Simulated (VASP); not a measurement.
# EuCd2P2: the band gap up a ladder of functionals

How does the gap of EuCd2P2 depend on the functional? The levels: LDA, PBEsol, r2SCAN, TB-mBJ, AM05, SCAN, HSE06 and HSEsol. The start is a computed cell from the Materials Project.

Main program and level: VASP 6.6.1; PBEsol, DFT+U (Eu f 6 eV), spin-polarised from a ferromagnetic start (one magnetic atom a cell); plane waves and PAW (Eu, Cd, P), in the first sound run; inputs show where later runs differ.

## 1. The structure

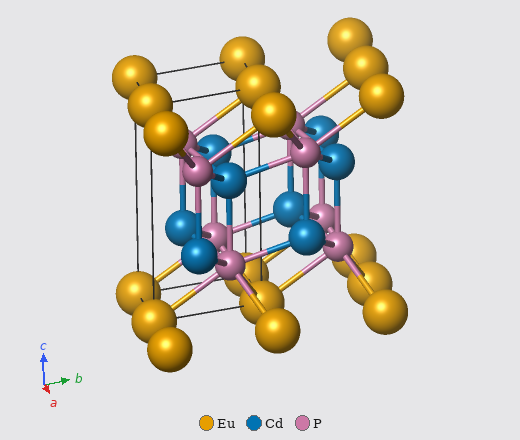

The starting structure, seen slightly off an axis (europium orange, cadmium blue, phosphorus pink). 2×2×1 cells are drawn. Bonds to atoms that aren't drawn are left out. Some periodic images of atoms are drawn too.

As a file:

```
Eu Cd P
1.0
     4.33973    0.00000    0.00000
    -2.16986    3.75832    0.00000
     0.00000    0.00000    7.13262
Eu Cd P
1 2 2
Direct
  0.00000 0.00000 0.00000
  0.66667 0.33333 0.36159
  0.33333 0.66667 0.63841
  0.66667 0.33333 0.75297
  0.33333 0.66667 0.24703
```

## 2. Magnetic order: ferromagnetic

The properties of a magnet depend on its order, so a few collinear patterns are compared first on the cell as listed, beginning with all moments parallel. PBEsol restores the gradient expansion of exchange and is tuned for the cells of solids. A Hubbard U penalises fractional filling of the localised shell, which semilocal functionals favour.

INCAR reads:

```
SYSTEM = EuCd2P2
PREC = Accurate
ENCUT = 450
EDIFF = 1E-06
NELM = 150
ISMEAR = -1
SIGMA = 0.05
LREAL = .FALSE.
ALGO = Normal
GGA = PS
NBANDS = 39
ISPIN = 2
MAGMOM = 7 0 0 0 0
LDAU = .TRUE.
LDAUTYPE = 2
LDAUL = 3 -1 -1
LDAUU = 6 0 0
LDAUJ = 0 0 0
LDAUPRINT = 1
LASPH = .TRUE.
LMAXMIX = 6
AMIX = 0.2
BMIX = 1E-04
AMIX_MAG = 0.8
BMIX_MAG = 1E-04
LORBIT = 11
LWAVE = .FALSE.
LCHARG = .FALSE.
KPAR = 8
ISIF = 2
```

POSCAR reads:

```
EuCd2P2
1.0
    4.3397285508      0.0000000000      0.0000000000
   -2.1698642754      3.7583151705      0.0000000000
    0.0000000000      0.0000000000      7.1326169200
Eu Cd P
1 2 2
Direct
    0.0000000000      0.0000000000      0.0000000000
    0.6666666700      0.3333333300      0.3615911800
    0.3333333300      0.6666666700      0.6384088200
    0.6666666700      0.3333333300      0.7529723400
    0.3333333300      0.6666666700      0.2470276600
```

KPOINTS reads:

```
Automatic mesh
0
Gamma
6 6 3
0 0 0
```

The projector-augmented-wave data sets are Eu, Cd and P (PBE family, release 64).

Started as:

```bash
mpirun -np 8 vasp_std
```

Output:

```text
[banner, memory and clock lines left out]
running    8 mpi-ranks, on    1 nodes
 distrk:  each k-point on    1 cores,    8 groups
 distr:  one band on    1 cores,    1 groups

 POSCAR found type information on POSCAR EuCdP
 POSCAR found :  3 types and       5 ions
|                                                                             |
|           W    W    AA    RRRRR   N    N  II  N    N   GGGG   !!!           |
|           W    W   A  A   R    R  NN   N  II  NN   N  G    G  !!!           |
|           W    W  A    A  R    R  N N  N  II  N N  N  G       !!!           |
|           W WW W  AAAAAA  RRRRR   N  N N  II  N  N N  G  GGG   !            |
|           WW  WW  A    A  R   R   N   NN  II  N   NN  G    G                |
|           W    W  A    A  R    R  N    N  II  N    N   GGGG   !!!           |
|                                                                             |
|     For optimal performance we recommend to set                             |
|       NCORE = 2 up to number-of-cores-per-socket                            |
|     NCORE specifies how many cores store one orbital (NPAR=cpu/NCORE).      |
|     This setting can greatly improve the performance of VASP for DFT.       |
|     The default, NCORE=1 might be grossly inefficient on modern             |
|     multi-core architectures or massively parallel machines. Do your        |
|     Unfortunately you need to use the default for GW and RPA                |
|     calculations (for HF NCORE is supported but not extensively tested      |
|     yet).                                                                   |
|                                                                             |

|                                                                             |
|               ----> ADVICE to this user running VASP <----                  |
|                                                                             |
|     You enforced a specific xc type in the INCAR file but a different       |
|     [... a line on the potential file left out ...]
|     I HOPE YOU KNOW WHAT YOU ARE DOING!                                     |
|                                                                             |

 LDA part: xc-table for (Slater+PW92), standard interpolation
 POSCAR, INCAR and KPOINTS ok, starting setup
 FFT: planning ... GRIDC
 FFT: planning ... GRID_SOFT
 FFT: planning ... GRID
 WAVECAR not read
 entering main loop
       N       E                     dE             d eps       ncg     rms          rms(c)
DAV:   1     0.335548390217E+03    0.33555E+03   -0.20126E+04  3978   0.415E+03
DAV:   2     0.170406575970E+02   -0.31851E+03   -0.28538E+03  4084   0.537E+02
DAV:   3    -0.196842545662E+02   -0.36725E+02   -0.36093E+02  3748   0.120E+02
DAV:   4    -0.234628273019E+02   -0.37786E+01   -0.37605E+01  5151   0.272E+01
DAV:   5    -0.237790950661E+02   -0.31627E+00   -0.31605E+00  4639   0.790E+00    0.347E+01
DAV:   6    -0.280740398541E+02   -0.42949E+01   -0.32611E+00  4326   0.199E+01    0.193E+01
DAV:   7    -0.279828480501E+02    0.91192E-01   -0.19079E+00  4456   0.181E+01    0.133E+01
DAV:   8    -0.279520704321E+02    0.30778E-01   -0.36428E-01  4682   0.905E+00    0.102E+01
DAV:   9    -0.279502414910E+02    0.18289E-02   -0.56695E-02  4554   0.189E+00    0.577E+00
DAV:  10    -0.279525523079E+02   -0.23108E-02   -0.18208E-02  4205   0.121E+00    0.284E+00
DAV:  11    -0.279495577168E+02    0.29946E-02   -0.16639E-02  4153   0.198E+00    0.633E-01
DAV:  12    -0.279494871081E+02    0.70609E-04   -0.17189E-03  3907   0.183E-01    0.478E-01
DAV:  13    -0.279494404767E+02    0.46631E-04   -0.38026E-04  4567   0.145E-01    0.295E-01
DAV:  14    -0.279494508775E+02   -0.10401E-04   -0.87499E-05  4118   0.694E-02    0.218E-01
DAV:  15    -0.279494577213E+02   -0.68437E-05   -0.37377E-05  4172   0.437E-02    0.569E-02
DAV:  16    -0.279494573815E+02    0.33977E-06   -0.79968E-06  4144   0.350E-02
   1 F= -.27949457E+02 E0= -.27949288E+02  d E =-.338398E-03  mag=     6.9998
```

Run time: 26 s. Hardware: 8 MPI ranks of Intel Xeon 6975P-C (Granite Rapids), shared host; peak memory 2.7 GiB.

The logs omit lines about the potential files and the build; timing stands in the text.

Parts of OUTCAR (step 2):

```text
ion  position               nearest neighbor table
   1  0.000  0.000  0.000-   4 3.06   5 3.06   5 3.06   4 3.06   4 3.06   5 3.06   2 3.60   3 3.60
                             3 3.60   2 3.60   3 3.60   2 3.60
   2  0.667  0.333  0.362-   5 2.64   5 2.64   5 2.64   4 2.79   3 3.19   3 3.19   3 3.19   1 3.60
                             1 3.60   1 3.60
   3  0.333  0.667  0.638-   4 2.64   4 2.64   4 2.64   5 2.79   2 3.19   2 3.19   2 3.19   1 3.60
                             1 3.60   1 3.60
   4  0.667  0.333  0.753-   3 2.64   3 2.64   3 2.64   2 2.79   1 3.06   1 3.06   1 3.06
   5  0.333  0.667  0.247-   2 2.64   2 2.64   2 2.64   3 2.79   1 3.06   1 3.06   1 3.06

  LATTYP: Found a hexagonal cell.
 ALAT       =     4.3397285508
 C/A-ratio  =     1.6435629179

 Subroutine GETGRP returns: Found 12 space group operations
 (whereof 12 operations were pure point group operations)

The static configuration has the point symmetry D_3d.

 Found     17 irreducible k-points:

   k-points           NKPTS =     17   k-points in BZ     NKDIM =     17   number of bands    NBANDS=     39

   dimension x,y,z NGX =    30 NGY =   30 NGZ =   50
   dimension x,y,z NGXF=    60 NGYF=   60 NGZF=  100

   ENCUT  =  450.0 eV  33.07 Ry    5.75 a.u.   7.51  7.51 12.34*2*pi/ulx,y,z

   NELECT =      51.0000    total number of electrons

 k-points in reciprocal lattice and weights: Automatic mesh
   0.00000000  0.00000000  0.00000000       0.009
   0.16666667  0.00000000  0.00000000       0.056
   0.33333333 -0.00000000  0.00000000       0.056
   0.50000000 -0.00000000  0.00000000       0.028
   0.16666667  0.16666667  0.00000000       0.056
   0.33333333  0.16666667  0.00000000       0.111
   0.33333333  0.33333333  0.00000000       0.019
   0.00000000  0.00000000  0.33333333       0.019
   0.16666667  0.00000000  0.33333333       0.056
[...]
-0.16666667  0.50000000  0.33333333       0.111
   0.33333333  0.33333333  0.33333333       0.037

atom =   1  type =  1  l = 3

 onsite density matrix

spin component  1

  0.9711 -0.0000 -0.0000 -0.0013  0.0000  0.0000  0.0000
 -0.0000  0.9729  0.0000  0.0000  0.0026 -0.0000 -0.0000
 -0.0000  0.0000  0.9732 -0.0000 -0.0000  0.0026 -0.0000
 -0.0013  0.0000 -0.0000  0.9761 -0.0000 -0.0000  0.0000
  0.0000  0.0026 -0.0000 -0.0000  0.9732  0.0000 -0.0000
  0.0000 -0.0000  0.0026 -0.0000  0.0000  0.9729 -0.0000
  0.0000 -0.0000 -0.0000  0.0000 -0.0000 -0.0000  0.9761

spin component  2

  0.0013  0.0000 -0.0000  0.0010  0.0000 -0.0000  0.0000
  0.0000  0.0022 -0.0000 -0.0000 -0.0003  0.0000  0.0000
 -0.0000 -0.0000  0.0010 -0.0000  0.0000 -0.0003 -0.0000
  0.0010 -0.0000 -0.0000  0.0010 -0.0000 -0.0000 -0.0000
  0.0000 -0.0003  0.0000 -0.0000  0.0010 -0.0000 -0.0000
 -0.0000  0.0000 -0.0003 -0.0000 -0.0000  0.0022 -0.0000
  0.0000  0.0000 -0.0000 -0.0000 -0.0000 -0.0000  0.0007

 occupancies and eigenvectors

  o =  0.0001  v =  0.0000  0.0000  0.0000  0.0000  0.0000  0.0000  0.0000 -0.6589  0.0000 -0.0000  0.7523  0.0000  0.0000  0.0000      0.0000  0.0000  0.0000  0.0000  0.0000  0.0000  0.0000  0.0000  0.0000  0.0000  0.0000  0.0000  0.0000  0.0000
  o =  0.0007  v =  0.0000  0.0000  0.0000  0.0000  0.0000  0.0000  0.0000  0.0000  0.0000  0.0000 -0.0000  0.0000  0.0000  1.0000      0.0000  0.0000  0.0000  0.0000  0.0000  0.0000  0.0000  0.0000  0.0000  0.0000  0.0000  0.0000  0.0000  0.0000
  o =  0.0009  v =  0.0000  0.0000  0.0000  0.0000  0.0000  0.0000  0.0000 -0.0000  0.0002 -0.9781 -0.0000  0.0010 -0.2081 -0.0000      0.0000  0.0000  0.0000  0.0000  0.0000  0.0000  0.0000  0.0000  0.0000  0.0000  0.0000  0.0000  0.0000  0.0000
  o =  0.0009  v =  0.0000  0.0000  0.0000  0.0000  0.0000  0.0000  0.0000  0.0000  0.2081  0.0010  0.0000  0.9781  0.0002 -0.0000      0.0000  0.0000  0.0000  0.0000  0.0000  0.0000  0.0000  0.0000  0.0000  0.0000  0.0000  0.0000  0.0000  0.0000
  o =  0.0022  v =  0.0000  0.0000  0.0000  0.0000  0.0000  0.0000  0.0000 -0.7523 -0.0000  0.0000 -0.6589  0.0000 -0.0000  0.0000      0.0000  0.0000  0.0000  0.0000  0.0000  0.0000  0.0000  0.0000  0.0000  0.0000  0.0000  0.0000  0.0000  0.0000
  o =  0.0023  v =  0.0000  0.0000  0.0000  0.0000  0.0000  0.0000  0.0000 -0.0000 -0.0148 -0.2081 -0.0000  0.0031  0.9780 -0.0000      0.0000  0.0000  0.0000  0.0000  0.0000  0.0000  0.0000  0.0000  0.0000  0.0000  0.0000  0.0000  0.0000  0.0000
  o =  0.0023  v =  0.0000  0.0000  0.0000  0.0000  0.0000  0.0000  0.0000 -0.0000  0.9780 -0.0031 -0.0000 -0.2081  0.0148  0.0000      0.0000  0.0000  0.0000  0.0000  0.0000  0.0000  0.0000  0.0000  0.0000  0.0000  0.0000  0.0000  0.0000  0.0000
  o =  0.9704  v = -0.0000  0.0000 -0.6876  0.0000 -0.0000  0.7261 -0.0000  0.0000  0.0000  0.0000  0.0000  0.0000  0.0000  0.0000      0.0000  0.0000  0.0000  0.0000  0.0000  0.0000  0.0000  0.0000  0.0000  0.0000  0.0000  0.0000  0.0000  0.0000
  o =  0.9704  v = -0.0000  0.7261  0.0000 -0.0000 -0.6876 -0.0000 -0.0000  0.0000  0.0000  0.0000  0.0000  0.0000  0.0000  0.0000      0.0000  0.0000  0.0000  0.0000  0.0000  0.0000  0.0000  0.0000  0.0000  0.0000  0.0000  0.0000  0.0000  0.0000
  o =  0.9707  v =  0.9703  0.0000 -0.0000  0.2417 -0.0000  0.0000 -0.0000  0.0000  0.0000  0.0000  0.0000  0.0000  0.0000  0.0000      0.0000  0.0000  0.0000  0.0000  0.0000  0.0000  0.0000  0.0000  0.0000  0.0000  0.0000  0.0000  0.0000  0.0000
  o =  0.9757  v = -0.0000  0.0000  0.7261  0.0000  0.0000  0.6876  0.0000  0.0000  0.0000  0.0000  0.0000  0.0000  0.0000  0.0000      0.0000  0.0000  0.0000  0.0000  0.0000  0.0000  0.0000  0.0000  0.0000  0.0000  0.0000  0.0000  0.0000  0.0000
  o =  0.9757  v = -0.0000 -0.6876  0.0000  0.0000 -0.7261  0.0000 -0.0000  0.0000  0.0000  0.0000  0.0000  0.0000  0.0000  0.0000      0.0000  0.0000  0.0000  0.0000  0.0000  0.0000  0.0000  0.0000  0.0000  0.0000  0.0000  0.0000  0.0000  0.0000
  o =  0.9761  v =  0.0000 -0.0000 -0.0000 -0.0000 -0.0000 -0.0000  1.0000  0.0000  0.0000  0.0000  0.0000  0.0000  0.0000  0.0000      0.0000  0.0000  0.0000  0.0000  0.0000  0.0000  0.0000  0.0000  0.0000  0.0000  0.0000  0.0000  0.0000  0.0000
  o =  0.9764  v =  0.2417 -0.0000  0.0000 -0.9703 -0.0000  0.0000 -0.0000  0.0000  0.0000  0.0000  0.0000  0.0000  0.0000  0.0000      0.0000  0.0000  0.0000  0.0000  0.0000  0.0000  0.0000  0.0000  0.0000  0.0000  0.0000  0.0000  0.0000  0.0000

 average (electrostatic) potential at core
       1 -37.0823       2 -38.3433       3 -38.3433       4 -84.6052       5 -84.6052

 E-fermi :   3.7770

 spin component 1
 k-point     1 :       0.0000    0.0000    0.0000
  band No.  band energies     occupation
    ...
     25       2.4878      1.00000
     26       2.5441      1.00000
     27       3.5905      0.97657
     28       3.5905      0.97657
     29       3.6096      0.96608
     30       3.9127      0.06224
     31       4.2460      0.00008
     32       5.3587      0.00000
     33       5.6994      0.00000
     34       5.6994      0.00000
    ...

 k-point     2 :       0.1667    0.0000    0.0000
  band No.  band energies     occupation
    ...
     25       2.4922      1.00000
     26       2.5610      1.00000
     27       2.6706      1.00000
     28       3.0972      1.00000
     29       3.1722      0.99999
     30       4.6993      0.00000
     31       4.9546      0.00000
     32       5.8449      0.00000
     33       6.5465      0.00000
     34       6.5982      0.00000
    ...

 k-point     3 :       0.3333   -0.0000    0.0000
  band No.  band energies     occupation
    ...
     25       2.4967      1.00000
     26       2.5164      1.00000
     27       2.5387      1.00000
     28       2.6567      1.00000
     29       2.6979      1.00000
     30       4.4256      0.00000
     31       5.5625      0.00000
     32       6.7580      0.00000
     33       7.1729      0.00000
     34       7.2449      0.00000
    ...

 k-point     4 :       0.5000   -0.0000    0.0000
  band No.  band energies     occupation
    ...
     25       2.4860      1.00000
     26       2.5004      1.00000
     27       2.5090      1.00000
     28       2.5739      1.00000
     29       2.6546      1.00000
     30       4.1830      0.00030
     31       6.0178      0.00000
     32       6.1039      0.00000
     33       8.0914      0.00000
     34       8.1237      0.00000
    ...

 k-point     5 :       0.1667    0.1667    0.0000
  band No.  band energies     occupation
    ...
     25       2.5035      1.00000
     26       2.5381      1.00000
     27       2.5647      1.00000
     28       2.5793      1.00000
     29       2.9396      1.00000
     30       5.0006      0.00000
     31       5.7426      0.00000
     32       5.9653      0.00000
     33       6.9280      0.00000
     34       6.9351      0.00000
    ...

 k-point     6 :       0.3333    0.1667    0.0000
  band No.  band energies     occupation
    ...
     25       2.4925      1.00000
     26       2.5048      1.00000
     27       2.5191      1.00000
     28       2.5428      1.00000
     29       2.6042      1.00000
     30       5.3228      0.00000
     31       5.7586      0.00000
     32       6.3815      0.00000
     33       6.9904      0.00000
     34       7.6569      0.00000
    ...

  Total       -1.3946032     -1.3946032     -1.2792941      0.0000000      0.0000000      0.0000000
  in kB      -19.2068687    -19.2068687    -17.6188004      0.0000000      0.0000000      0.0000000
  external PRESSURE =     -18.6775126 kB  Pullay stress =       0.0000000 kB

  energy-cutoff  :      450.00
  volume of cell :      116.33
      direct lattice vectors                 reciprocal lattice vectors
     4.339728551  0.000000000  0.000000000     0.230429159  0.133038337  0.000000000
    -2.169864275  3.758315170  0.000000000     0.000000000  0.266076674  0.000000000
     0.000000000  0.000000000  7.132616920     0.000000000  0.000000000  0.140200997

 POSITION                                       TOTAL-FORCE (eV/Angst)
 -----------------------------------------------------------------------------------
      0.00000      0.00000      0.00000         0.000000      0.000000      0.000000
      2.16986      1.25277      2.57909        -0.000000      0.000000      0.044152
     -0.00000      2.50554      4.55353         0.000000      0.000000     -0.044152
      2.16986      1.25277      5.37066        -0.000000      0.000000     -0.074951
     -0.00000      2.50554      1.76195         0.000000     -0.000000      0.074951
 -----------------------------------------------------------------------------------
    total drift:                               -0.000000      0.000000     -0.000000

  FREE ENERGIE OF THE ION-ELECTRON SYSTEM (eV)
  ---------------------------------------------------
  free  energy   TOTEN  =       -27.9494573815 eV

  energy  without entropy=      -27.9491189832  energy(sigma->0) =      -27.94928818

 total charge
# of ion       s       p       d       f       tot
--------------------------------------------------
    1        2.026   5.741   0.279   6.817  14.862
    2        0.465   0.351   9.515   0.000  10.331
    3        0.465   0.351   9.515   0.000  10.331
    4        1.029   1.455   0.000   0.000   2.483
    5        1.029   1.455   0.000   0.000   2.483
--------------------------------------------------
tot          5.013   9.352  19.308   6.817  40.490

 magnetization (x)
# of ion       s       p       d       f       tot
--------------------------------------------------
    1       -0.012  -0.103   0.050   6.799   6.734
    2       -0.002  -0.002  -0.001   0.000  -0.004
    3       -0.002  -0.002  -0.001   0.000  -0.004
    4       -0.004  -0.018   0.000   0.000  -0.023
    5       -0.004  -0.018   0.000   0.000  -0.023
--------------------------------------------------
tot         -0.025  -0.143   0.049   6.799   6.680

[... 6 further parts left out ...]
```

The gap is read on the k-mesh alone, so it is an upper bound where the band edges lie off the mesh. The PAW data sets were made with PBE, which is usual practice but a small mismatch for other functionals.

A gap read on the k-mesh alone can miss the band edges.

This step gave:

```yaml
scf_cycles: 16
electrons: 51
bands: 39
irreducible_k_points: 17
symmetry_operations: 12
free_energy_toten: -27.95 eV
energy_at_zero_smearing: -27.95 eV
fermi_energy: 3.777 eV
pressure: -1.868 GPa
moment_of_the_cell_from_the_last_line_of_the_log: 7.000 μB
metallic: no
valence_top_at_k: 0, 0, 0
conduction_bottom_at_k: 0, 0, 0
least_direct_gap_at_k: 0, 0, 0
gap_on_the_k_mesh: 0.3031 eV
least_direct_gap_on_the_k_mesh: 0.3031 eV
```

Spin moment in the PAW sphere by atom:

| atom | spin moment in the PAW sphere (μB) |
| --- | --- |
| Eu1 | 6.73 |
| Cd2 | 0.00 |
| Cd3 | 0.00 |
| P4 | -0.02 |
| P5 | -0.02 |

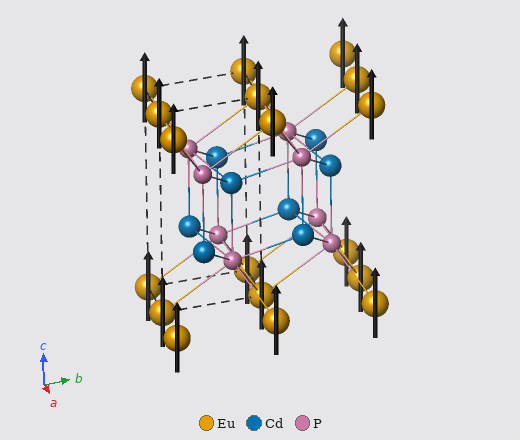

Spin moment in the PAW sphere as arrows, the longest 6.73 μB. Up and down stand for the sign. Arrows give size and sign along the axis of quantisation, drawn up and down the page. Bonds to atoms that aren't drawn are left out. 2×2×1 cells are drawn. Some periodic images of atoms are drawn too.

Force by atom:

| atom | x (eV/Å) | y (eV/Å) | z (eV/Å) | size |
| --- | --- | --- | --- | --- |
| Eu1 | 0.0000 | 0.0000 | 0.0000 | 0.0000 |
| Cd2 | 0.0000 | 0.0000 | 0.0442 | 0.0442 |
| Cd3 | 0.0000 | 0.0000 | -0.0442 | 0.0442 |
| P4 | 0.0000 | 0.0000 | -0.0750 | 0.0750 |
| P5 | 0.0000 | 0.0000 | 0.0750 | 0.0750 |

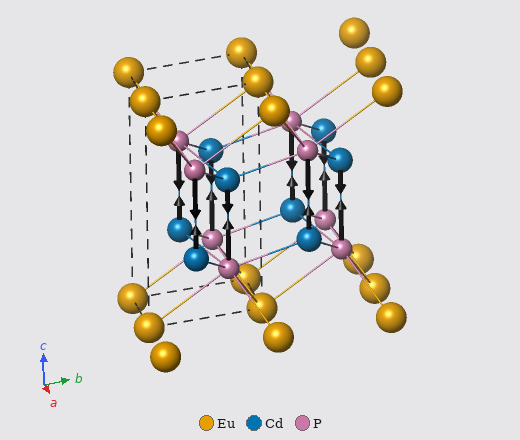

Force as arrows, the longest 0.0750 eV/Å. Bonds to atoms that aren't drawn are left out. 2×2×1 cells are drawn. Some periodic images of atoms are drawn too.

The run ends ferromagnetic with a largest moment of 6.73 μB, and the mesh shows a gap of 0.30 eV.

(Continued in part 2 of 8.)

[Lines on the potential files, build, host, timing and source positions are cut from VASP's logs without a mark.]

[Logs are printed without paths, hosts, clocks, repeated set-up lines and the standing remarks that a program may print on its own settings, such as how far it seeks lower states.]

[Hosts, paths, dates, database ids (printed as entryN), source tags and the programs' standing remarks are cut or masked in the printed files.]

[A measured line is paired with the nearest computed mode of its activity, which favours agreement.]

[In band tables of VASP the shares of atoms and orbitals are scaled to a sum of 1 inside the atoms' spheres.]
